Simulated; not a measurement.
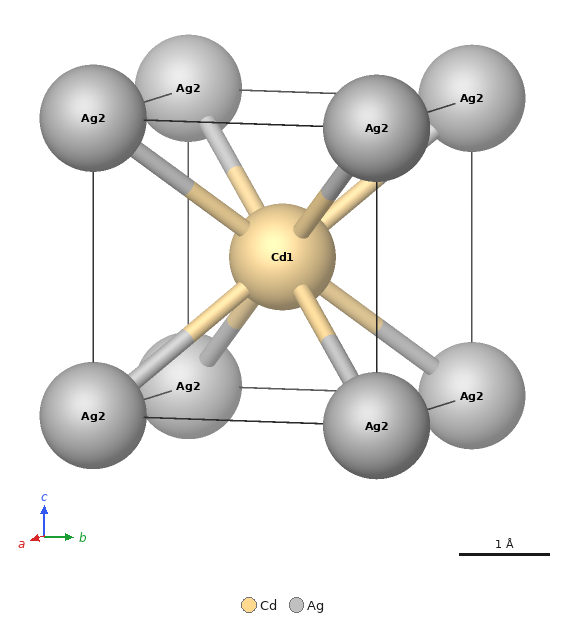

*The structure as given in the input (ball-and-stick view of the cell of the calculation, seen slightly off an axis; atoms are numbered from 1 in the order of the input). An atom can appear more than once, as a periodic image.*

Near neighbours in the periodic cell (some may lie outside the picture): Cd has 8 Ag at 2.88 Å; Ag has 8 Cd at 2.88 Å.

# Run report: CdAg, single-point calculation

The run: single-point calculation of CdAg (Pm-3m, 2 atoms in the cell). Method and program: DFT r2SCAN, scalar-relativistic, plane waves, PAW, no spin polarisation.

The structure derives from an entry of the Crystallography Open Database. It belongs to a series of runs on one base structure; here: states of the whole zone by energy, transport at constant relaxation time. Figures and captions count atoms from 1; the log counts them from 0 in places.

What the program printed
```
Engine: dft, x86_64-unknown-linux-gnu
Pseudopotentials: kind: paw
Pseudopotential: Cd, paw, valence charge 20, recommended cutoff 500 eV (meta_gga), Cd.paw
Pseudopotential: Ag, paw, valence charge 19, recommended cutoff 500 eV (meta_gga), Ag.paw
Functional definition: r2SCAN
  parameter k0 = 0.174
  parameter k1 = 0.065
  parameter a1 = 4.9479
  exchange = r2scan_x(k0 = k0, k1 = k1, a1 = a1)
  correlation = r2scan_c
Crystal: 2 atoms, lattice volume = 36.926 Å³
Basis set: ecut = 500 eV, 925 PW (Γ), exchange–correlation on 100×100×100 points (64 copies of the dense FFT grid, shifted against one another)
Bands: 24, of which v1, the nominal top of the filled ones, is band 20 counted from 1 (19 counted from 0)
Symmetry: 48 space group operations
Space group: Pm-3m (ITA 221), of the structure as read, at distance tolerance 3.3e-5 Å
k-points: 56 of 1000
Non-local potential: Cd, projectors of the file, l = 0: 3, l = 1: 2, l = 2: 2, l = 3: 1
Non-local potential: Ag, projectors of the file, l = 0: 3, l = 1: 2, l = 2: 2, l = 3: 1
PAW form: soft (Blöchl's): semilocal exchange-correlation on the pseudo side does not see the compensation charge
PAW frozen core: Cd, regenerated for the run's functional (the file was generated under x = pbe(κ = 0.804, μ = 0.2195149727645171), c = pbe(β = 0.06672455060314922))
PAW frozen core: Ag, regenerated for the run's functional (the file was generated under x = pbe(κ = 0.804, μ = 0.2195149727645171), c = pbe(β = 0.06672455060314922))
PAW one-centre angular grid: Cd, 590 points (default); XC on 160 Gauss nodes
PAW one-centre angular grid: Ag, 590 points (default); XC on 160 Gauss nodes
Initial density: superposition of atomic densities (neutral atoms: chi_scale 0, normalization atom), corrected by the library's trained network
Initial wavefunctions: pseudopotential atomic-orbital guess
Functional: x = r2scan, c = r2scan; τ floored in thin density (d = 2e-4 eV/Å³)
SCF iter   1: F=—  HF=-15872.252131 eV  |F-HF|=—  |Δ(HF+E_count)|=         —  Δρ=9.19e-3  dr2=3.10e-2  dr2_τ=9.04e-3  ethr=1.77e-3  ⟨swp⟩=5.8  Hψ=5320  notcnv=0
preconditioner: auto → Resta (q_TF=auto, 2.753 Å⁻¹)  ε∞=5.6  [insulator: Δε(μ)=0.058 eV  Ē_g=13.719 eV  σ=0.050 eV  W_gap=0.51  n_scr=18 (ndim 8)  ℏωp=29.3 eV  f_vac=0.000  D(μ)=0.64/eV (n_scr^D=0)  ε∞_Penn≈5.6]
SCF iter   2: F=—  HF=-15872.246996 eV  |F-HF|=—  |Δ(HF+E_count)|=   5.14e-3  Δρ=4.37e-3  dr2=3.93e-3  dr2_τ=7.43e-4  ethr=7.94e-5  ⟨swp⟩=2.1  Hψ=2177  notcnv=0  defer=29
SCF iter   3: F=—  HF=-15872.246831 eV  |F-HF|=—  |Δ(HF+E_count)|=   1.64e-4  Δρ=1.69e-3  dr2=7.36e-4  dr2_τ=4.77e-5  ethr=1.01e-5  ⟨swp⟩=1.0  Hψ=1315  notcnv=0  defer=29
SCF iter   4: F=—  HF=-15872.246789 eV  |F-HF|=—  |Δ(HF+E_count)|=   4.18e-5  Δρ=2.89e-4  dr2=1.50e-5  dr2_τ=2.87e-6  ethr=1.89e-6  ⟨swp⟩=2.0  Hψ=1601  notcnv=0  defer=29
SCF iter   5: F=—  HF=-15872.246861 eV  |F-HF|=—  |Δ(HF+E_count)|=   7.20e-5  Δρ=8.30e-5  dr2=1.35e-6  dr2_τ=1.17e-7  ethr=3.84e-8  ⟨swp⟩=2.0  Hψ=2322  notcnv=0  defer=29
SCF iter   6: F=—  HF=-15872.246864 eV  |F-HF|=—  |Δ(HF+E_count)|=   2.33e-6  Δρ=2.40e-5  dr2=1.59e-7  dr2_τ=1.08e-8  ethr=3.45e-9  ⟨swp⟩=2.4  Hψ=2314  notcnv=0  defer=29
SCF iter   7: F=-15872.246864 eV  HF=-15872.246864 eV  |F-HF|=3.91e-9  |Δ(HF+E_count)|=   2.09e-7  Δρ=4.51e-6  dr2=5.54e-9  dr2_τ=3.13e-10  ethr=2.56e-10  ⟨swp⟩=6.4  Hψ=5468  notcnv=0
SCF 1 converged in 7 iterations: F = -15872.246864 eV  dr2 = 5.54e-9
  greatest PAW one-centre occupation: 1.001 electrons in one spin orbital (limit 2), on the Cd atom at site 0 (counted from 0), in its partial waves of l = 0
NSCF: frozen V_eff on 8 k-points
SCF converged after 7 iterations
Free energy (F): -15872.246864 eV
Harris-Foulkes:  -15872.246864 eV  (|F-HF|=3.91e-9)
Internal energy: -15872.246135 eV  (E = F + TS)
E sigma→0 (E₀):  -15872.246499 eV
Entropy (-TS):   -0.000729 eV (-0.365 meV/atom)
Fermi energy:    16.846929 eV
--- Per-component energies (eV) ---
  E_band       = -648.080923
  E_kinetic    = 1033.492374
  E_local      = -4980.100590  (includes V_loc(G=0)·N_el)
  E_nonlocal   = 113.815934
  E_hartree    = 2321.915672
  E_xc         = -347.796330
  E_vxc        = -510.663081  (∫ρ·V_xc dr)
  E_paw        = -8026.364096  (= ΣΔE_a)
  E_vpaw       = -985.026512  (= ΣTr[D̂ρ^β])
  E_aug_tail   = 0.000076  (compensation charges beyond the density's cutoff)
  E_vtau       = 36.564035  (kinetic-family band-sum trace: ∫τ·v_τ [+ j·A + Jᵃ·Aᵃ] dr)
  E_ewald      = -5986.135094
  E_core_change = -1.074081  (= ΣΔE_core)
  E_smearing   = -0.000729  (= −TS)
  E_closure    = -0.000000  (closes the sum)
  Σ components = -15872.246864   (vs F -15872.246864, Δ=0.00e0)
--- Forces (eV/Å), atoms counted from 1 ---
  atom   1  Cd    -0.00000000    -0.00000000    -0.00000000
  atom   2  Ag    -0.00000000     0.00000000     0.00000000
  max |Σ_I F_I| component: 1.49e-29 eV/Å
--- Stress (GPa, compression-positive) ---
        1.129574      -0.000000       0.000000
        0.000000       1.129574       0.000000
        0.000000       0.000000       1.129574
  P = ⅓ Tr σ = 1.1296 GPa (11.296 kbar)
--- Band table (eV; the first three rows and the last of 56) ---
  k-point 0: bands = ["-89.1511", "-78.3901", "-49.2840", "-49.2840", "-49.2840", "-40.9930", "-40.9930", "-40.9930", "6.8360", "6.8360", "7.5631", "7.5631", "7.5631", "7.7066", "11.2393", "11.2393", "12.1542", "12.1542", "12.1542", "22.1139", "22.1139", "22.1139", "26.9826", "27.8605"]
  k-point 1: bands = ["-89.1511", "-78.3900", "-49.2848", "-49.2839", "-49.2839", "-40.9945", "-40.9929", "-40.9929", "6.8568", "6.8890", "7.5503", "7.5503", "7.5745", "7.8684", "11.2179", "11.2750", "12.0827", "12.0827", "12.1385", "20.8959", "22.3947", "22.3947", "27.2945", "27.8919"]
  k-point 2: bands = ["-89.1510", "-78.3899", "-49.2869", "-49.2837", "-49.2837", "-40.9985", "-40.9927", "-40.9927", "6.9124", "7.0224", "7.5169", "7.5169", "7.6047", "8.3524", "11.1606", "11.3748", "11.9044", "11.9044", "12.0969", "18.7245", "23.1965", "23.1965", "27.4150", "27.9888"]
  k-point 55: bands = ["-89.1502", "-78.3882", "-49.2911", "-49.2911", "-49.2911", "-41.0064", "-41.0064", "-41.0064", "7.0787", "7.0787", "7.0787", "7.9633", "7.9633", "10.6761", "10.6761", "10.6761", "12.4280", "12.4280", "19.5239", "21.1147", "21.1147", "21.1147", "21.2184", "21.2184"]
```

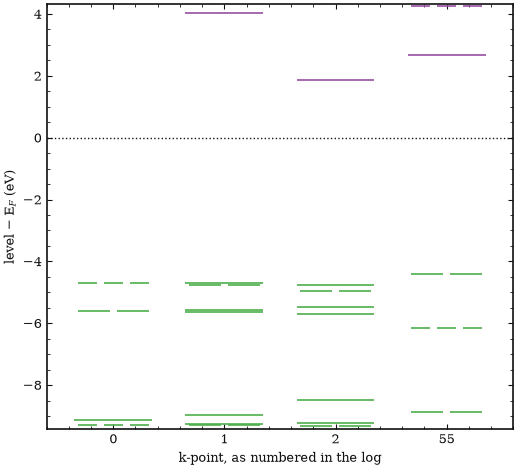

*Kohn–Sham levels near the Fermi level (dotted) at the few k-points that the log prints; levels within 0.02 eV of each other stand side by side.*

The system is metallic on the full mesh.

This output came from the following input.

Input file
```yaml
crystal:
  lattice:
    - [3.3299988878, 0.0, 0.0]
    - [0.0, 3.3299988878, 0.0]
    - [0.0, 0.0, 3.3299988878]
  atoms:
    - { symbol: Cd, position: [0.5, 0.5, 0.5] }
    - { symbol: Ag, position: [0.0, 0.0, 0.0] }
basis:
  ecutwfc: 500
  ecutrho_ratio: 4
kpoints:
  mp_grid: { grid: [10, 10, 10] }
hamiltonian:
  xc: r2scan
scf:
  occupations: { method: gaussian, width: 0.05 }
output:
  forces: true
  stress: true
  eigenvalues: true
  states_by_energy: { minimum_broadening: 0.025 }
```

Command:
```bash
dft run input.yaml --threads 4 --pin off --max-ram 9216MiB --backend cpu --events-out ev --progress --plain --runs-dir out
```

Key numbers

- outcome: converged
- space group (tolerance 0.01 Å): Pm-3m (221)
- electrons treated: 39
- free energy: −15872.2469 eV
- Fermi energy: 16.847 eV
- gap on the k-point mesh: none (metallic)
- pressure: 1.13 GPa
- largest force (length of the vector): under 0.001 eV/Å
- hardware: 4 threads of Intel Xeon @ 2.90GHz (Ice Lake), 64 GiB of memory available, shared host
- wall time: 22 s (CPU time 82 s)
- peak memory: 0.82 GiB
